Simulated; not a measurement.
**Geometry relaxation of Th₂CN**

The run: geometry relaxation of Th₂CN (R-3m, 4 atoms in the cell). Method and program: DFT PBEsol, scalar-relativistic, plane waves, PAW, no spin polarisation.

The structure derives from a Materials Project entry. It belongs to a series of runs on one base structure; here: volume 18.885 Å³/atom. Figures and captions count atoms from 1; the log counts them from 0 in places.

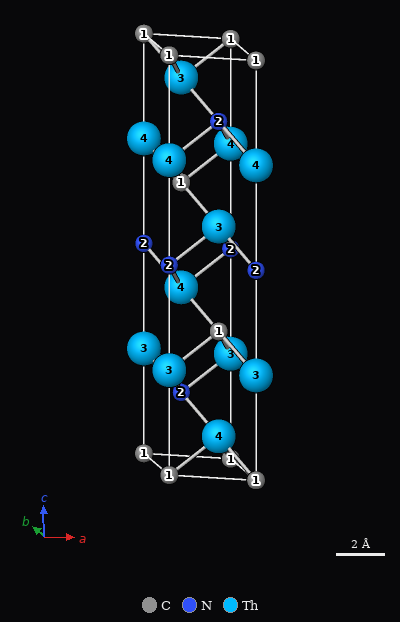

Figure 1. The input geometry (ball-and-stick view of the cell 3 times as large as that of the calculation, set on its symmetry axes, seen slightly off an axis; atoms are numbered from 1 in the order of the input). Near neighbours in the crystal (not all of them lie inside the picture): C has 6 Th at 2.66 Å; N has 6 Th at 2.66 Å; Th has 3 C at 2.66 Å and 3 N at 2.66 Å.

**Input file**
```yaml
crystal:
  lattice:
    - [1.8876276207, 1.089822315, 6.1200296693]
    - [-1.8876276207, 1.089822315, 6.1200296693]
    - [0.0, -2.1796446299, 6.1200296693]
  atoms:
    - { symbol: C, position: [0.0, 0.0, 0.0] }
    - { symbol: "N", position: [0.5, 0.5, 0.5] }
    - { symbol: Th, position: [0.2498714933, 0.2498714933, 0.2498714933] }
    - { symbol: Th, position: [0.7501285067, 0.7501285067, 0.7501285067] }
basis:
  ecutwfc: 420
  ecutrho_ratio: 4
kpoints:
  mp_grid: { grid: [6, 6, 6] }
hamiltonian:
  xc: pbesol
scf:
  occupations: { method: gaussian, width: 0.05 }
output:
  forces: true
  stress: true
  eigenvalues: true
relax:
  f_tol: 0.04
  max_steps: 40
  cell: { stress_tol: 0.4, fix: [volume] }
```

Machine: 4 threads of an Arm (aarch64) CPU, shared host.

Launch command:
```bash
dft run input.yaml --threads 4 --pin off --max-ram 4096MiB --backend cpu --events-out ev --progress --plain --runs-dir out
```

**The program's output**
```
basis.fft_grid_basis auto: the FFT boxes are laid along the combinations [[1, 0, -1], [0, 1, -1], [0, 0, 1]] of the cell's own vectors, 3.775, 3.775 and 6.497 Å long. The dense box has 27×27×45 points. Along the cell's own vectors, as sized, it would have 45×45×45, 2.78 times as many. Of the 12 symmetry operations that the crystal satisfies within crystal.symmetry.tolerance (time reversal apart; of a slab, those that keep its plane) the dense box along the cell's own vectors carries 12, and the one as laid loses 8 of those. basis.fft_grid_basis: typed keeps the cell's own vectors: state it where this run's energies or levels are differenced outside the engine with another run's, or held beside a run that keeps those vectors.
Engine: dft, aarch64-unknown-linux-gnu
Pseudopotentials: kind: paw
Pseudopotential: C, paw, valence charge 4, recommended cutoff 420 eV (normal), C.paw
Pseudopotential: N, paw, valence charge 5, recommended cutoff 420 eV (normal), N.paw
Pseudopotential: Th, paw, valence charge 12, recommended cutoff 420 eV (normal), Th.paw
Functional definition: PBEsol
  exchange = pbesol_x
  correlation = pbesol_c
Crystal: 4 atoms, lattice volume = 75.540 Å³
Basis set: ecut = 420 eV, 1479 PW (Γ), FFT grids on a1−a3, a2−a3, a3, exchange–correlation on 54×54×90 points (8 copies of the dense FFT grid, shifted against one another)
Bands: 21, of which v1, the nominal top of the filled ones, is band 17 counted from 1 (16 counted from 0)
Symmetry: 12 space group operations
Space group: R-3m (ITA 166), of the structure as read, at distance tolerance 4.2e-5 Å
k-points: 32 of 216
Non-local potential: C, projectors of the file, l = 0: 2, l = 1: 2, l = 2: 1
Non-local potential: N, projectors of the file, l = 0: 2, l = 1: 2, l = 2: 1
Non-local potential: Th, projectors of the file, l = 0: 3, l = 1: 2, l = 2: 2, l = 3: 3
PAW form: soft (Blöchl's): semilocal exchange-correlation on the pseudo side does not see the compensation charge
PAW frozen core: C, regenerated for the run's functional, and the local potential with it (the file was generated under x = pbe(κ = 0.804, μ = 0.2195149727645171), c = pbe(β = 0.06672455060314922))
PAW frozen core: N, regenerated for the run's functional, and the local potential with it (the file was generated under x = pbe(κ = 0.804, μ = 0.2195149727645171), c = pbe(β = 0.06672455060314922))
PAW frozen core: Th, regenerated for the run's functional, and the local potential with it (the file was generated under x = pbe(κ = 0.804, μ = 0.2195149727645171), c = pbe(β = 0.06672455060314922))
PAW one-centre angular grid: C, 110 points (default); XC on 64 Gauss nodes
PAW one-centre angular grid: N, 110 points (default); XC on 64 Gauss nodes
PAW one-centre angular grid: Th, 590 points (default); XC on 64 Gauss nodes
Initial density: superposition of atomic densities (neutral atoms: chi_scale 0, normalization atom), corrected by the library's trained network
Initial wavefunctions: pseudopotential atomic-orbital guess
Functional: x = pbesol(κ = 0.804, μ = 0.12345679012345678), c = pbesol(β = 0.046)
SCF iter   1: F=—  HF=-26741.258818 eV  |F-HF|=—  |Δ(HF+E_count)|=         —  Δρ=1.11e-2  dr2=1.32e-1  ethr=1.77e-3  ⟨swp⟩=5.4  Hψ=3043  notcnv=0
preconditioner: auto → Kerker (q_TF=auto, 2.377 Å⁻¹)  [metal: Δε(μ)=0.079 eV  Ē_g=11.114 eV  σ=0.050 eV  W_gap=0.50  n_scr=22 (ndim 8)  ℏωp=23.0 eV  f_vac=0.000  D(μ)=2.61/eV (n_scr^D=22)]
SCF iter   2: F=—  HF=-26741.234340 eV  |F-HF|=—  |Δ(HF+E_count)|=   2.45e-2  Δρ=2.81e-3  dr2=4.73e-3  ethr=3.99e-4  ⟨swp⟩=2.6  Hψ=1340  notcnv=0  defer=12
SCF iter   3: F=—  HF=-26741.233705 eV  |F-HF|=—  |Δ(HF+E_count)|=   6.35e-4  Δρ=1.09e-3  dr2=1.78e-3  ethr=1.43e-5  ⟨swp⟩=2.0  Hψ=892  notcnv=0  defer=13
SCF iter   4: F=—  HF=-26741.233483 eV  |F-HF|=—  |Δ(HF+E_count)|=   2.22e-4  Δρ=4.60e-4  dr2=2.71e-4  ethr=5.39e-6  ⟨swp⟩=2.3  Hψ=1064  notcnv=0  defer=13
SCF iter   5: F=—  HF=-26741.233416 eV  |F-HF|=—  |Δ(HF+E_count)|=   6.77e-5  Δρ=1.03e-4  dr2=1.89e-5  ethr=8.21e-7  ⟨swp⟩=2.0  Hψ=899  notcnv=0  defer=13
SCF iter   6: F=—  HF=-26741.233409 eV  |F-HF|=—  |Δ(HF+E_count)|=   7.08e-6  Δρ=2.09e-5  dr2=3.64e-7  ethr=5.72e-8  ⟨swp⟩=2.2  Hψ=957  notcnv=0  defer=12
SCF iter   7: F=-26741.233409 eV  HF=-26741.233409 eV  |F-HF|=5.46e-11  |Δ(HF+E_count)|=   2.04e-8  Δρ=3.12e-6  dr2=5.15e-9  ethr=3.03e-10  ⟨swp⟩=9.3  Hψ=3318  notcnv=0
SCF 1 converged in 7 iterations: F = -26741.233409 eV  dr2 = 5.15e-9
  greatest PAW one-centre occupation: 0.979 electrons in one spin orbital (limit 2), on the Th atom at site 3 (counted from 0), in its partial waves of l = 0
relax step   1: F+E_penalty+E_count = -26741.23340863 eV  Δ(F+E_penalty+E_count) = +0.000e0 eV  max|allowed force component| = 1.205e-1 eV/Å  Δτ_max = 0.0000 Å  P = -8.358 GPa  Ω = 75.540 Å³  fix = [volume]  reactions: volume -8.358 GPa  (7 SCF iters, dr2 threshold 1.00e-7 eV, accepted)
Basis set: ecut = 420 eV, 1467 PW (Γ), FFT grids on a1−a3, a2−a3, a3, exchange–correlation on 54×54×90 points (8 copies of the dense FFT grid, shifted against one another)
Initial density: handed on by an earlier stage of this run
Initial wavefunctions: those handed on with the density
iter 1 solved again at ethr=5.19e-4 eV; its pass at ethr=3.10e-3 eV (dr2=1.71e-1 eV) is discarded
SCF iter   1: F=—  HF=-26741.217056 eV  |F-HF|=—  |Δ(HF+E_count)|=         —  Δρ=9.25e-3  dr2=1.78e-1  ethr=5.19e-4  ⟨swp⟩=1.0  Hψ=4796  notcnv=0
preconditioner: auto → Kerker (q_TF=auto, 2.377 Å⁻¹)  [metal: Δε(μ)=0.034 eV  Ē_g=11.174 eV  σ=0.050 eV  W_gap=0.37  n_scr=22 (ndim 8)  ℏωp=23.0 eV  f_vac=0.000  D(μ)=2.03/eV (n_scr^D=16)]
SCF iter   2: F=—  HF=-26741.193692 eV  |F-HF|=—  |Δ(HF+E_count)|=   2.34e-2  Δρ=3.05e-3  dr2=2.41e-2  ethr=5.19e-4  ⟨swp⟩=2.0  Hψ=922  notcnv=0
SCF iter   3: F=—  HF=-26741.189810 eV  |F-HF|=—  |Δ(HF+E_count)|=   3.88e-3  Δρ=1.51e-3  dr2=8.95e-3  ethr=7.32e-5  ⟨swp⟩=1.2  Hψ=913  notcnv=0
SCF iter   4: F=—  HF=-26741.187906 eV  |F-HF|=—  |Δ(HF+E_count)|=   1.90e-3  Δρ=8.17e-4  dr2=6.84e-4  ethr=2.71e-5  ⟨swp⟩=2.2  Hψ=987  notcnv=0
SCF iter   5: F=—  HF=-26741.187767 eV  |F-HF|=—  |Δ(HF+E_count)|=   1.39e-4  Δρ=3.30e-4  dr2=6.14e-5  ethr=2.07e-6  ⟨swp⟩=2.0  Hψ=949  notcnv=0
SCF iter   6: F=—  HF=-26741.187755 eV  |F-HF|=—  |Δ(HF+E_count)|=   1.21e-5  Δρ=4.18e-5  dr2=2.09e-6  ethr=1.86e-7  ⟨swp⟩=2.7  Hψ=1046  notcnv=0  defer=1
SCF iter   7: F=-26741.187755 eV  HF=-26741.187755 eV  |F-HF|=3.29e-8  |Δ(HF+E_count)|=   6.11e-8  Δρ=1.03e-5  dr2=9.29e-8  ethr=1.21e-9  ⟨swp⟩=9.8  Hψ=3998  notcnv=0
SCF 2 converged in 7 iterations: F = -26741.187755 eV  dr2 = 9.29e-8
relax step   2: F+E_penalty+E_count = -26741.18775460 eV  Δ(F+E_penalty+E_count) = +4.565e-2 eV  max|allowed force component| = 1.006e0 eV/Å  Δτ_max = 0.0529 Å  P = -8.691 GPa  Ω = 75.540 Å³  energy of the carried Pulay correction = -4.911e-17 eV  fix = [volume]  (7 SCF iters, dr2 threshold 4.00e-7 eV, rejected (line search))
iter 1 solved again at ethr=3.84e-4 eV; its pass at ethr=3.10e-3 eV (dr2=1.27e-1 eV) is discarded
SCF iter   1: F=—  HF=-26741.255337 eV  |F-HF|=—  |Δ(HF+E_count)|=         —  Δρ=7.93e-3  dr2=1.25e-1  ethr=3.84e-4  ⟨swp⟩=1.0  Hψ=4745  notcnv=0
preconditioner: auto → Kerker (q_TF=auto, 2.377 Å⁻¹)  [metal: Δε(μ)=0.028 eV  Ē_g=11.182 eV  σ=0.050 eV  W_gap=0.30  n_scr=22 (ndim 8)  ℏωp=23.0 eV  f_vac=0.000  D(μ)=2.69/eV (n_scr^D=22)]
SCF iter   2: F=—  HF=-26741.238629 eV  |F-HF|=—  |Δ(HF+E_count)|=   1.67e-2  Δρ=2.70e-3  dr2=1.85e-2  ethr=3.79e-4  ⟨swp⟩=2.0  Hψ=902  notcnv=0
SCF iter   3: F=—  HF=-26741.235585 eV  |F-HF|=—  |Δ(HF+E_count)|=   3.04e-3  Δρ=1.34e-3  dr2=7.14e-3  ethr=5.60e-5  ⟨swp⟩=1.1  Hψ=683  notcnv=0
SCF iter   4: F=—  HF=-26741.234117 eV  |F-HF|=—  |Δ(HF+E_count)|=   1.47e-3  Δρ=6.57e-4  dr2=4.95e-4  ethr=2.16e-5  ⟨swp⟩=2.2  Hψ=940  notcnv=0
SCF iter   5: F=—  HF=-26741.234012 eV  |F-HF|=—  |Δ(HF+E_count)|=   1.06e-4  Δρ=2.84e-4  dr2=4.33e-5  ethr=1.50e-6  ⟨swp⟩=2.0  Hψ=998  notcnv=0
SCF iter   6: F=—  HF=-26741.233999 eV  |F-HF|=—  |Δ(HF+E_count)|=   1.29e-5  Δρ=4.73e-5  dr2=2.88e-6  ethr=1.31e-7  ⟨swp⟩=2.9  Hψ=1056  notcnv=0
SCF iter   7: F=—  HF=-26741.234001 eV  |F-HF|=—  |Δ(HF+E_count)|=   2.48e-6  Δρ=1.14e-5  dr2=1.39e-7  ethr=8.72e-9  ⟨swp⟩=2.0  Hψ=907  notcnv=0
SCF iter   8: F=-26741.234001 eV  HF=-26741.234001 eV  |F-HF|=4.95e-10  |Δ(HF+E_count)|=   1.23e-8  Δρ=1.57e-6  dr2=2.32e-9  ethr=7.76e-12  ⟨swp⟩=6.9  Hψ=4254  notcnv=0
SCF 3 converged in 8 iterations: F = -26741.234001 eV  dr2 = 2.32e-9
relax step   3: F+E_penalty+E_count = -26741.23400138 eV  Δ(F+E_penalty+E_count) = -5.927e-4 eV  max|allowed force component| = 6.728e-3 eV/Å  Δτ_max = 0.0065 Å  P = -8.441 GPa  Ω = 75.540 Å³  fix = [volume]  reactions: volume -8.441 GPa  (8 SCF iters, accepted)
Initial wavefunctions: pseudopotential atomic-orbital guess (no wavefunctions were taken with the density)
iter 1 solved again at ethr=1.58e-8 eV; its pass at ethr=3.10e-3 eV (dr2=5.20e-6 eV) is discarded
SCF iter   1: F=—  HF=-26741.234018 eV  |F-HF|=—  |Δ(HF+E_count)|=         —  Δρ=1.57e-5  dr2=1.87e-8  ethr=1.58e-8  ⟨swp⟩=4.6  Hψ=5546  notcnv=0
preconditioner: auto → Kerker (q_TF=auto, 2.377 Å⁻¹)  [metal: Δε(μ)=0.034 eV  Ē_g=11.181 eV  σ=0.050 eV  W_gap=0.37  n_scr=22 (ndim 8)  ℏωp=23.0 eV  f_vac=0.000  D(μ)=2.17/eV (n_scr^D=16)]
SCF iter   2: F=—  HF=-26741.234012 eV  |F-HF|=—  |Δ(HF+E_count)|=   5.96e-6  Δρ=8.25e-6  dr2=5.50e-9  ethr=5.67e-11  ⟨swp⟩=2.4  Hψ=1175  notcnv=0
SCF iter   3: F=-26741.234012 eV  HF=-26741.234012 eV  |F-HF|=2.29e-10  |Δ(HF+E_count)|=   2.42e-8  Δρ=6.13e-7  dr2=3.48e-10  ethr=7.76e-12  ⟨swp⟩=7.5  Hψ=2874  notcnv=0
SCF 4 converged in 3 iterations: F = -26741.234012 eV  dr2 = 3.48e-10
relax step   4: F+E_penalty+E_count = -26741.23401158 eV  Δ(F+E_penalty+E_count) = -1.020e-5 eV  max|allowed force component| = 6.742e-3 eV/Å  Δτ_max = 0.0000 Å  P = -8.441 GPa  Ω = 75.540 Å³  fix = [volume]  reactions: volume -8.441 GPa  stress off target by 3.20e-1 GPa on what of the cell is left free  SCF on the basis re-selected at this cell (its energy is not comparable with the rows above)  (3 SCF iters)
```

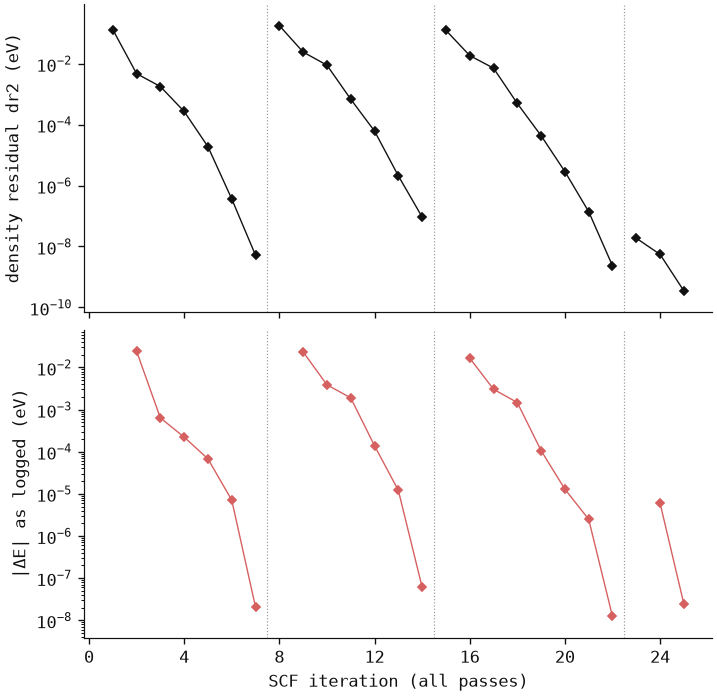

Figure 2. Convergence of the self-consistent field: density residual dr2 and size of the energy change against the SCF iteration. The dotted lines part the SCF passes of the relaxation: geometry steps, rejected trials and re-solves on a re-selected basis. The passes take 7, 7, 8 and 3 iterations.

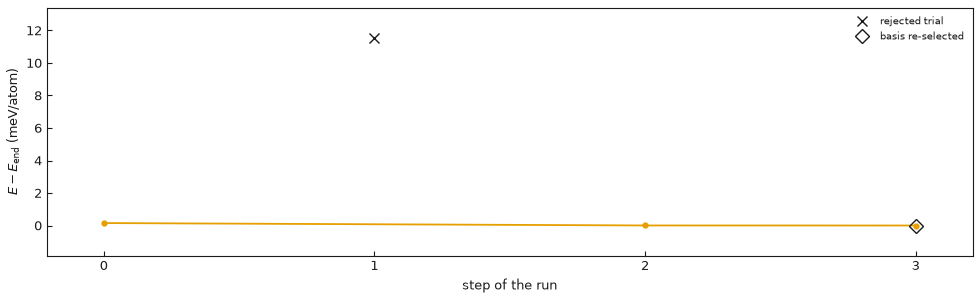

Figure 3. Progress of the relaxation, step by step (the first geometry is step 0 here and step 1 in the log). The largest moves relative to the cell, 0.006 Å, are those of Th3 and Th4. C and N stay in place. The space group stays R-3m (No. 166). Over 2 geometry steps the energy falls by 0.1 meV per atom. Largest force component: 0.12 eV/Å at the start, 0.0067 eV/Å at the end. The pressure goes from −8.36 to −8.44 GPa. The line search rejected the trial step at point 1 (counted from 0) and went back. A last SCF at the same geometry on a re-selected plane-wave basis shifts the energy by next to nothing (0.0 meV per atom). (Atoms are counted from 1 in the order of the input.)

```
basis re-selected at this cell: Δ(F+E_penalty+E_count) = -1.020e-5 eV, ΔP = +0.000 GPa vs the last step (what re-selecting the basis moved, of the pressure what is left beyond the Pulay correction that the steps carried, after the strain that the cell walked since its last selection, with what the two solves' SCF thresholds leave and, on support functions, any second-order correction that the steps lacked; it is no measure of the basis error at this ecutwfc). This SCF's stress stands 3.20e-1 GPa from its target on what of the cell is left free (relax.cell.stress_tol is 4.00e-1 GPa) and its largest allowed force component is 6.74e-3 eV/Å (relax.f_tol is 4.00e-2 eV/Å): within both
SCF converged after 3 iterations
Free energy (F): -26741.234012 eV
Harris-Foulkes:  -26741.234012 eV  (|F-HF|=2.29e-10)
Internal energy: -26741.231305 eV  (E = F + TS)
E sigma→0 (E₀):  -26741.232658 eV
Entropy (-TS):   -0.002707 eV (-0.677 meV/atom)
Fermi energy:    14.559904 eV
--- Per-component energies (eV) ---
  E_band       = 52.925061
  E_kinetic    = 662.035103
  E_local      = -802.444756  (includes V_loc(G=0)·N_el)
  E_nonlocal   = 389.408623
  E_hartree    = 206.269749
  E_xc         = -879.836610
  E_vxc        = -491.494111  (∫ρ·V_xc dr)
  E_paw        = -23962.173805  (= ΣΔE_a)
  E_vpaw       = -117.119606  (= ΣTr[D̂ρ^β])
  E_aug_tail   = 0.000092  (compensation charges beyond the density's cutoff)
  E_ewald      = -2354.813558
  E_core_change = 0.323857  (= ΣΔE_core)
  E_smearing   = -0.002707  (= −TS)
  E_closure    = 0.000000  (closes the sum)
  Σ components = -26741.234012   (vs F -26741.234012, Δ=0.00e0)
--- Forces (eV/Å), atoms counted from 1 ---
  atom   1  C      0.00000000     0.00000000     0.00000000
  atom   2  N     -0.00000000     0.00000000    -0.00000000
  atom   3  Th    -0.00000000    -0.00000000    -0.00674183
  atom   4  Th     0.00000000     0.00000000     0.00674183
  max |Σ_I F_I| component: 4.63e-18 eV/Å
--- Stress (GPa, compression-positive) ---
       -8.601111       0.000000      -0.000000
        0.000000      -8.601111       0.000000
       -0.000000       0.000000      -8.120537
  P = ⅓ Tr σ = -8.4409 GPa (-84.409 kbar)
--- Band table (eV; the first three rows and the last of 32) ---
  k-point 0: bands = ["-24.3333", "-24.1939", "-3.7321", "-1.7546", "-1.7546", "-1.5804", "-1.5804", "-1.5481", "1.8224", "6.4178", "9.8507", "11.2654", "11.2654", "13.1783", "13.3872", "13.3872", "15.9259", "15.9259", "15.9944", "16.1269", "16.5511"]
  k-point 1: bands = ["-24.3036", "-24.1828", "-3.5335", "-2.1570", "-2.1055", "-1.8264", "-1.6729", "-1.6188", "2.1725", "6.2909", "10.4799", "11.4709", "11.5743", "12.7040", "12.9863", "13.2931", "14.9473", "16.3186", "16.4134", "16.4691", "16.6082"]
  k-point 2: bands = ["-24.2370", "-24.1670", "-3.1797", "-2.8243", "-2.7373", "-1.9556", "-1.8603", "-1.8524", "2.2963", "6.3468", "11.0245", "11.3708", "11.7693", "12.5940", "13.2624", "13.6521", "14.5785", "15.5723", "16.5252", "16.8780", "17.0257"]
  k-point 31: bands = ["-24.2698", "-24.2588", "-3.0219", "-2.6369", "-1.6734", "-1.6734", "-1.6643", "-1.6643", "2.3496", "6.2360", "11.0061", "11.5120", "11.5120", "11.5685", "12.9035", "12.9035", "15.2038", "15.3859", "16.4262", "16.4262", "16.6014"]
--- Relaxed structure (3 steps of the walk, 2 accepted, 1 SCFs on fresh bases) ---
  F+E_penalty+E_count = -26741.23401158 eV   max|allowed force component| = 6.742e-3 eV/Å   (the final SCF, on the basis selected at the relaxed cell)
  cell:  # Å, volume = 75.5400 Å³
    - [1.891633297426728, 1.0921349934939768, 6.094137860061238]
    - [-1.891633297426728, 1.0921349934939768, 6.094137860061238]
    - [5.15605755792712e-34, -2.184269986938164, 6.094137860070161]
  atoms:
    - { symbol: C, position: [-4.4771831433910885e-36, -1.2887729876278855e-36, -4.723807527306522e-36] }
    - { symbol: N, position: [0.5000000000000001, 0.5000000000000001, 0.5000000000000001] }
    - { symbol: Th, position: [0.24951942303249275, 0.24951942303249275, 0.24951942303249278] }
    - { symbol: Th, position: [0.7504805769675074, 0.7504805769675074, 0.7504805769675074] }
```

**Trajectory as extended XYZ (Å, eV, eV/Å), 4 frames, from step=1 to step=4**
```
4
Lattice="1.8876 1.0898 6.1200 -1.8876 1.0898 6.1200 0.0000 -2.1796 6.1200" Properties=species:S:1:pos:R:3:forces:R:3 step=1 energy=-26741.23341 pressure_GPa=-8.36
C     0.0000    0.0000    0.0000    0.0000   0.0000   0.0000
N     0.0000    0.0000    9.1800    0.0000   0.0000   0.0000
Th    0.0000    0.0000    4.5877    0.0000   0.0000  -0.1205
Th    0.0000    0.0000   13.7724    0.0000   0.0000   0.1205
4
Lattice="1.8915 1.0921 6.0950 -1.8915 1.0921 6.0950 0.0000 -2.1841 6.0950" Properties=species:S:1:pos:R:3:forces:R:3 step=2 energy=-26741.18775 pressure_GPa=-8.69 accepted=F
C     0.0000    0.0000    0.0000    0.0000   0.0000   0.0000
N     0.0000    0.0000    9.1425    0.0000   0.0000   0.0000
Th    0.0000    0.0000    4.5163    0.0000   0.0000   1.0065
Th    0.0000    0.0000   13.7688    0.0000   0.0000  -1.0065
4
Lattice="1.8916 1.0921 6.0941 -1.8916 1.0921 6.0941 0.0000 -2.1843 6.0941" Properties=species:S:1:pos:R:3:forces:R:3 step=3 energy=-26741.23400 pressure_GPa=-8.44
C     0.0000    0.0000    0.0000    0.0000   0.0000   0.0000
N     0.0000    0.0000    9.1412    0.0000   0.0000   0.0000
Th    0.0000    0.0000    4.5618    0.0000   0.0000  -0.0067
Th    0.0000    0.0000   13.7206    0.0000   0.0000   0.0067
4
Lattice="1.8916 1.0921 6.0941 -1.8916 1.0921 6.0941 0.0000 -2.1843 6.0941" Properties=species:S:1:pos:R:3:forces:R:3 step=4 energy=-26741.23401 pressure_GPa=-8.44
C     0.0000    0.0000    0.0000    0.0000   0.0000   0.0000
N     0.0000    0.0000    9.1412    0.0000   0.0000   0.0000
Th    0.0000    0.0000    4.5618    0.0000   0.0000  -0.0067
Th    0.0000    0.0000   13.7206    0.0000   0.0000   0.0067
```

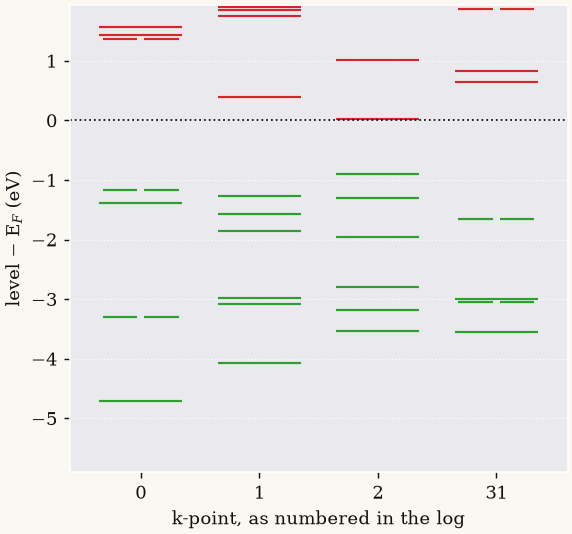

Figure 4. Kohn–Sham levels near the Fermi level (dotted) at the few k-points that the log prints; levels within 0.02 eV of each other stand side by side. The system is metallic on the full mesh.

**Results in brief**

| quantity | value |
| --- | --- |
| outcome | converged |
| space group (tolerance 0.01 Å) | R-3m (166) |
| electrons treated | 33 |
| free energy | −26741.2340 eV |
| Fermi energy | 14.560 eV |
| gap on the k-point mesh | none (metallic) |
| pressure | −8.44 GPa |
| final volume | 75.54 Å³ |
| largest force (length of the vector) at the end | 0.007 eV/Å |
| final cell | a = 6.474 Å, b = 6.474 Å, c = 6.474 Å, α = 33.98°, β = 33.98°, γ = 33.98° |
| wall time | 8.7 s (CPU time 31 s) |
| peak memory | 0.5 GiB |

Spin–orbit coupling is left out, which matters for Th. The cell holds an odd number of electrons but the run has no spin polarisation. The cell is under a tension of 8.4 GPa at this level, so it is not at its volume of zero pressure.
